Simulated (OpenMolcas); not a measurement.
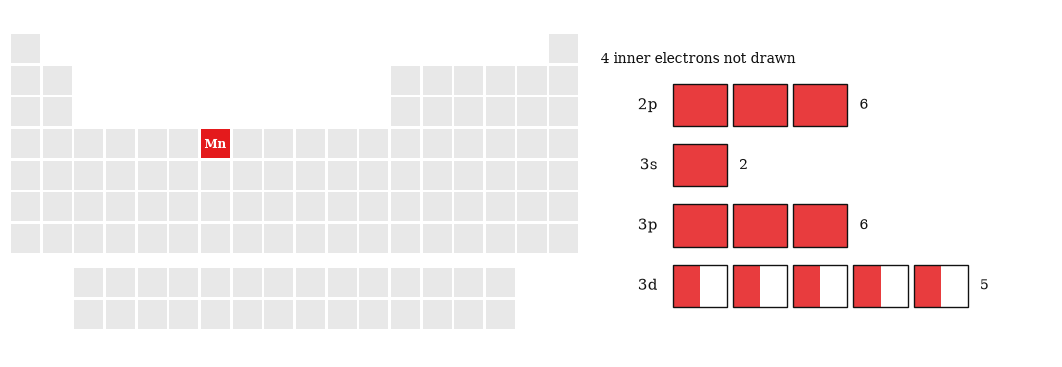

Left, the place of manganese in the periodic table; right, the outer shells of the leading configuration of the lowest level: a box for each of the 2l + 1 orbitals, shaded by the share of the shell that is filled, with the electron count at the right.

Run report: Mn²⁺, multiconfigurational calculation (part 1 of 2)

System: Mn²⁺, among 6 point charges of −1.5 e at 1.77 Å, trigonal antiprism (D3d), axial distortion 1.16, whose field is part of the energies.
Method: state-averaged CASSCF, active space 5 electrons in the shell 3d, basis ANO-RCC-VDZP, DKH2 scalar Hamiltonian, spin-orbit coupling by RASSI with atomic mean-field integrals (OpenMolcas).

Input:
```
&GATEWAY
Coord
1

Mn 0.0 0.0 0.0
Basis=ANO-RCC-VDZP
Group=XYZ
NoMove
AngMom=0.0 0.0 0.0
AMFI
XField
3 Angstrom 0
0.000000 1.583942 0.789955 -1.500000
1.371734 -0.791971 0.789955 -1.500000
1.371734 0.791971 -0.789955 -1.500000
&SEWARD
&RASSCF
FileOrb=start.orb
Symmetry=1
Spin=6
nActEl=5 0 0
Inactive=3 6
Ras2=5 0
CIRoot=1 1 1
SDav=1
CIMx=300
Iter=120 100
PrWF=0.3
OrbListing=Nothing
MaxOrb=0
SupSym
1
10 4 5 6 7 8 11 12 13 14 15
0
>>> COPY $Project.JobIph JOB001
&RASSCF
FileOrb=start.orb
Symmetry=1
Spin=4
nActEl=5 0 0
Inactive=3 6
Ras2=5 0
CIRoot=24 24 1
SDav=24
CIMx=300
Iter=120 100
PrWF=0.3
OrbListing=Nothing
MaxOrb=0
SupSym
1
10 4 5 6 7 8 11 12 13 14 15
0
>>> COPY $Project.JobIph JOB002
&RASSCF
FileOrb=start.orb
Symmetry=1
Spin=2
nActEl=5 0 0
Inactive=3 6
Ras2=5 0
CIRoot=75 75 1
SDav=75
CIMx=300
Iter=120 100
PrWF=0.3
OrbListing=Nothing
MaxOrb=0
SupSym
1
10 4 5 6 7 8 11 12 13 14 15
0
>>> COPY $Project.JobIph JOB003
&RASSI
NrOfJobIphs=3 1 24 75
1
1 2 3 4 5 6 7 8 9 10 11 12 13 14 15 16 17 18 19 20 21 22 23 24
1 2 3 4 5 6 7 8 9 10 11 12 13 14 15 16 17 18 19 20 21 22 23 24 25 26 27
28 29 30 31 32 33 34 35 36 37 38 39 40 41 42 43 44 45 46 47 48 49 50 51
52 53 54 55 56 57 58 59 60 61 62 63 64 65 66 67 68 69 70 71 72 73 74 75
IphNames
JOB001
JOB002
JOB003
EJob
SpinOrbit
DIPRint=1.0
SOCoupling=1000.0
Subsets=2
Property=9
'ANGMOM' 1 'ANGMOM' 2 'ANGMOM' 3 'MLTPL  1' 1 'MLTPL  1' 2 'MLTPL  1' 3
'AMFI' 1 'AMFI' 2 'AMFI' 3
SOProperty=3
'ANGMOM' 1 'ANGMOM' 2 'ANGMOM' 3
```

The file start.orb holds starting orbitals from an earlier step. A driver script formed the levels outside the program, from RASSI's spin-orbit matrix and the active-space energies, averaged over the components of each term or state.

Hardware: 1 thread of Arm Neoverse V2, 24 GiB of memory available, shared host.

Run as:
```bash
OMP_NUM_THREADS=1 MOLCAS_MEM=1689 MOLCAS_PROJECT=a pymolcas a.inp > a.log  # once for each step of the input, in one work folder
```

The program's output (extracts):
```
--- SEWARD ---
Basis set label: MN.ANO-RCC...5S4P2D1F.

      Electronic valence basis set:
      ------------------
      Associated Effective Charge  25.000000 au
      Associated Actual Charge     25.000000 au
      Nuclear Model: Point charge

      Shell  nPrim  nBasis  Cartesian Spherical Contaminant
         s      21       5        X
         p      15       4        X
         d      10       2                 X
         f       6       1                 X
                  Relativistic Douglas-Kroll-Hess integrals:
                    - DKH order of Hamiltonian: 2
                    - DKH order of Properties : 0
                  Atomic mean-field integrals
--- RASSCF ---
Wave function specifications:
      -----------------------------

      Number of closed shell electrons          18
      Number of electrons in active shells       5
      Max number of holes in RAS1 space          0
      Max nr of electrons in RAS3 space          0
      Number of inactive orbitals                9
      Number of active orbitals                  5
      Number of secondary orbitals              20
      Spin quantum number                      2.5
      State symmetry                             1
Orbital specifications:
      -----------------------

      Symmetry species                           1   2
                                                ag  au
      Frozen orbitals                            0   0
      Inactive orbitals                          3   6
      Active orbitals                            5   0
      RAS1 orbitals                              0   0
      RAS2 orbitals                              5   0
      RAS3 orbitals                              0   0
      Secondary orbitals                         7  13
      Deleted orbitals                           0   0
      Number of basis functions                 15  19
      Number of CSFs                             1
      Number of root(s) required                 1
      Iter CI   SX   CI       RASSCF       Energy    max ROT     max BLB   max BLB  Level Ln srch  Step   QN
          iter iter root      energy       change     param      element    value   shift minimum  type update
 Nr of preliminary CI iterations:   1
      Total energies have been shifted. Add                -1000.00 au
        1   1    6    1  -161.97808969    0.00E+00  -8.01E-02    4  11 1  9.86E-02*  0.00   0.00    SX    NO
        2   1    7    1  -161.99227552   -1.42E-02*  6.12E-02    6  12 2  1.17E-01*  0.00   0.00    SX    NO
        3   1    6    1  -161.99408801   -1.81E-03*  4.70E-02    4  10 2 -9.41E-02*  0.00   0.00    SX    NO
        4   1    6    1  -161.99634818   -2.26E-03*  4.28E-02    6  12 2  8.40E-02*  0.00   0.00    SX    NO
        5   1    6    1  -161.99721301   -8.65E-04* -1.88E-02    4  10 2 -7.47E-02*  0.00   0.52    LS   YES
        6   1    6    1  -162.00240401   -5.19E-03* -1.93E-03    4  10 2 -4.60E-03*  0.00   1.09    QN   YES
        7   1    4    1  -162.00244003   -3.60E-05* -5.55E-05    6  12 2  4.10E-04*  0.00   0.97    QN   YES
        8   1    4    1  -162.00244010   -7.12E-08* -7.18E-06    6  12 2  4.14E-05   0.00   1.08    QN   YES
        9   1    3    1  -162.00244010   -9.52E-10  -1.14E-06    6   9 2 -1.80E-06   0.00   1.07    QN   YES
      Convergence after  9 iterations
       10   1    3    1  -162.00244010   -7.73E-12  -1.14E-06    5  11 2 -1.39E-07   0.00   1.07    QN   YES
      Natural orbitals and occupation numbers for root  1
      sym 1:   1.000000   1.000000   1.000000   1.000000   1.000000
::    RASSCF root number  1 Total energy:  -1162.00244010
--- RASSCF ---
Wave function specifications:
      -----------------------------

      Number of closed shell electrons          18
      Number of electrons in active shells       5
      Max number of holes in RAS1 space          0
      Max nr of electrons in RAS3 space          0
      Number of inactive orbitals                9
      Number of active orbitals                  5
      Number of secondary orbitals              20
      Spin quantum number                      1.5
      State symmetry                             1
Orbital specifications:
      -----------------------

      Symmetry species                           1   2
                                                ag  au
      Frozen orbitals                            0   0
      Inactive orbitals                          3   6
      Active orbitals                            5   0
      RAS1 orbitals                              0   0
      RAS2 orbitals                              5   0
      RAS3 orbitals                              0   0
      Secondary orbitals                         7  13
      Deleted orbitals                           0   0
      Number of basis functions                 15  19
      Number of CSFs                            24
      Number of root(s) required                24
      Iter CI   SX   CI       RASSCF       Energy    max ROT     max BLB   max BLB  Level Ln srch  Step   QN
          iter iter root      energy       change     param      element    value   shift minimum  type update
 Nr of preliminary CI iterations:   1
      Total energies have been shifted. Add                -1000.00 au
        1   1    5    0  -161.81931015    0.00E+00  -2.09E-02    8  15 1 -2.33E-02*  0.00   0.00    SX    NO
        2   1    6    0  -161.82010548   -7.95E-04* -1.50E-02    4  12 2 -3.40E-02*  0.00   0.00    SX    NO
        3   1    6    0  -161.82026423   -1.59E-04* -1.45E-02    6  11 2  2.61E-02*  0.00   0.00    SX    NO
        4   1    6    0  -161.82035761   -9.34E-05* -1.32E-02    5  10 2 -2.48E-02*  0.00   0.00    SX    NO
        5   1    6    0  -161.82045609   -9.85E-05* -6.12E-03    5  10 2  2.26E-02*  0.00   0.52    LS   YES
        6   1    5    0  -161.82092192   -4.66E-04*  1.53E-04    6  11 2  6.30E-04*  0.00   1.03    QN   YES
        7   1    3    0  -161.82092224   -3.12E-07* -1.23E-06    5  10 2  8.81E-06   0.00   1.01    QN   YES
        8   1    2    0  -161.82092224   -3.21E-11   1.25E-07    5  10 2  4.19E-07   0.00   1.03    QN   YES
      Convergence after  8 iterations
        9   1    2    0  -161.82092224    0.00E+00   1.25E-07    4   9 2  4.44E-08   0.00   1.03    QN   YES
      Natural orbitals and occupation numbers for root  1
      sym 1:   0.233400   1.762789   0.836329   1.167312   1.000170
      Natural orbitals and occupation numbers for root  2
      sym 1:   0.851071   0.226756   1.762843   1.148929   1.010401
      Natural orbitals and occupation numbers for root  3
      sym 1:   0.538637   1.000000   1.461363   1.461363   0.538637
::    RASSCF root number  1 Total energy:  -1161.88900836
::    RASSCF root number  2 Total energy:  -1161.88900836
::    RASSCF root number  3 Total energy:  -1161.88703278
::    RASSCF root number  4 Total energy:  -1161.87253298
::    RASSCF root number  5 Total energy:  -1161.87253298
::    RASSCF root number  6 Total energy:  -1161.87145303
::    RASSCF root number  7 Total energy:  -1161.86377072
::    RASSCF root number  8 Total energy:  -1161.86377072
::    RASSCF root number  9 Total energy:  -1161.86154913
::    RASSCF root number 10 Total energy:  -1161.84348133
::    RASSCF root number 11 Total energy:  -1161.84348133
::    RASSCF root number 12 Total energy:  -1161.83707439
::    RASSCF root number 13 Total energy:  -1161.83707439
::    RASSCF root number 14 Total energy:  -1161.83146565
::    RASSCF root number 15 Total energy:  -1161.81513975
::    RASSCF root number 16 Total energy:  -1161.80723878
::    RASSCF root number 17 Total energy:  -1161.80723878
::    RASSCF root number 18 Total energy:  -1161.76800000
::    RASSCF root number 19 Total energy:  -1161.74998762
::    RASSCF root number 20 Total energy:  -1161.74998762
::    RASSCF root number 21 Total energy:  -1161.74612723
::    RASSCF root number 22 Total energy:  -1161.73987339
::    RASSCF root number 23 Total energy:  -1161.72765219
::    RASSCF root number 24 Total energy:  -1161.72765219
--- RASSCF ---
Wave function specifications:
      -----------------------------

      Number of closed shell electrons          18
      Number of electrons in active shells       5
      Max number of holes in RAS1 space          0
      Max nr of electrons in RAS3 space          0
      Number of inactive orbitals                9
      Number of active orbitals                  5
      Number of secondary orbitals              20
      Spin quantum number                      0.5
      State symmetry                             1
Orbital specifications:
      -----------------------

      Symmetry species                           1   2
                                                ag  au
      Frozen orbitals                            0   0
      Inactive orbitals                          3   6
      Active orbitals                            5   0
      RAS1 orbitals                              0   0
      RAS2 orbitals                              5   0
      RAS3 orbitals                              0   0
      Secondary orbitals                         7  13
      Deleted orbitals                           0   0
      Number of basis functions                 15  19
      Number of CSFs                            75
      Number of root(s) required                75
      Iter CI   SX   CI       RASSCF       Energy    max ROT     max BLB   max BLB  Level Ln srch  Step   QN
          iter iter root      energy       change     param      element    value   shift minimum  type update
 Nr of preliminary CI iterations:   1
      Total energies have been shifted. Add                -1000.00 au
        1   1    6    0  -161.71296975    0.00E+00   1.19E-02    8  15 1 -1.36E-02*  0.00   0.00    SX    NO
        2   1    6    0  -161.71324628   -2.77E-04*  7.56E-03    4  12 2 -2.02E-02*  0.00   0.00    SX    NO
        3   1    6    0  -161.71329532   -4.90E-05*  7.53E-03    6  11 2  1.57E-02*  0.00   0.00    SX    NO
        4   1    6    0  -161.71332706   -3.17E-05* -6.90E-03    6  11 2 -1.50E-02*  0.00   0.00    SX    NO
        5   1    6    0  -161.71335844   -3.14E-05* -3.26E-03    6  11 2  1.38E-02*  0.00   0.52    LS   YES
        6   1    4    0  -161.71353560   -1.77E-04*  5.63E-05    6  11 2  2.21E-04*  0.00   1.02    QN   YES
        7   1    3    0  -161.71353565   -4.60E-08*  9.11E-07    4   9 2  3.05E-06   0.00   1.01    QN   YES
        8   1    2    0  -161.71353565   -1.36E-11   1.30E-07    4   9 2  6.05E-07   0.00   1.10    QN   YES
      Convergence after  8 iterations
        9   1    2    0  -161.71353565    6.82E-13   1.30E-07    4  12 2  2.62E-08   0.00   1.10    QN   YES
      Natural orbitals and occupation numbers for root  1
      sym 1:   0.104150   0.104150   1.892751   1.006198   1.892751
      Natural orbitals and occupation numbers for root  2
      sym 1:   0.098842   0.156990   1.057114   1.838514   1.848539
      Natural orbitals and occupation numbers for root  3
      sym 1:   0.135376   0.119949   1.850426   1.837003   1.057246
::    RASSCF root number  1 Total energy:  -1161.84103432
::    RASSCF root number  2 Total energy:  -1161.83913242
::    RASSCF root number  3 Total energy:  -1161.83913242
::    RASSCF root number  4 Total energy:  -1161.82396901
::    RASSCF root number  5 Total energy:  -1161.82100262
::    RASSCF root number  6 Total energy:  -1161.82100262
::    RASSCF root number  7 Total energy:  -1161.81800505
::    RASSCF root number  8 Total energy:  -1161.81800505
::    RASSCF root number  9 Total energy:  -1161.81649146
::    RASSCF root number 10 Total energy:  -1161.81317697
::    RASSCF root number 11 Total energy:  -1161.81043222
::    RASSCF root number 12 Total energy:  -1161.81043222
::    RASSCF root number 13 Total energy:  -1161.80325849
::    RASSCF root number 14 Total energy:  -1161.79633428
::    RASSCF root number 15 Total energy:  -1161.79633428
::    RASSCF root number 16 Total energy:  -1161.79295229
::    RASSCF root number 17 Total energy:  -1161.79076707
::    RASSCF root number 18 Total energy:  -1161.78929963
::    RASSCF root number 19 Total energy:  -1161.78929963
::    RASSCF root number 20 Total energy:  -1161.77686570
::    RASSCF root number 21 Total energy:  -1161.77686570
::    RASSCF root number 22 Total energy:  -1161.77493743
::    RASSCF root number 23 Total energy:  -1161.77404053
::    RASSCF root number 24 Total energy:  -1161.77404053
::    RASSCF root number 25 Total energy:  -1161.77301975
::    RASSCF root number 26 Total energy:  -1161.76379398
::    RASSCF root number 27 Total energy:  -1161.76379398
::    RASSCF root number 28 Total energy:  -1161.76095388
::    RASSCF root number 29 Total energy:  -1161.76095388
::    RASSCF root number 30 Total energy:  -1161.76005952
```

(Continued in part 2.) Outcome of the run: converged.

Time and hardware: the OpenMolcas run behind this took 20 s of wall time on one thread of Arm Neoverse V2. The machine was shared, so the time is rough.
